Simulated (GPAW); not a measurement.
Two runs for the S K edge of atom 2 in NaYS2 (R-3m). Run A: GPAW, LDA, full core hole (charged cell), 12-atom cell with 6.9 Å between holes, 3×3×3 k points, dipole transitions, Gaussian full width 0.9 eV up to 4 eV, rising linearly to 3.5 eV at 25 eV. Run B differs in one choice.

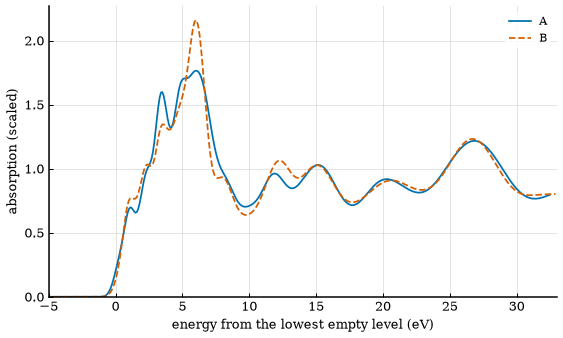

Energy from the lowest empty level; intensity scaled to a mean of 1 over the first 20 eV.

Question: What was changed?
a) the plane-wave cutoff
b) the size of the supercell
c) the volume of the cell
d) the broadening

(b): run B changes the supercell atoms from 12 to 4, and the k mesh follows the cell. The scaled spectrum changes by 10 % r.m.s. The highest intensity below 16 eV goes from 6.0 eV (1.77) to 6.0 eV (2.16). Other settings could leave a like mark; this is the one that was changed.

Run times and hardware (GPAW, LDA, NaYS2, cutoff 500 eV), all on 4 MPI ranks of Intel Xeon 6975P-C (Granite Rapids), shared host:

| run | atoms | k-mesh | spectrum's k-mesh | empty bands | core hole | wall time |
| --- | --- | --- | --- | --- | --- | --- |
| SCF | 4 | 7×7×7 | – | – | – | 41 s |
| core-level spectrum | 12 | 2×2×2 | 3×3×3 | 178 | FCH | 2.1 min |
| core-level spectrum (altered settings) | 4 | 4×4×4 | 5×5×5 | 62 | FCH | 48 s |

[Hosts, paths, dates, database ids (printed as entryN), source tags and the programs' standing remarks are cut or masked in the printed files.]

[Lists of maxima count a maximum above −3 eV only where it reaches 4 % of the highest in the window and stands out from its surroundings by 2 % of it (1.5 % where it reaches 55 %); shoulders and weaker maxima are passed over, and of the rest the first, up to two pre-edge ones and the few strongest are named.]
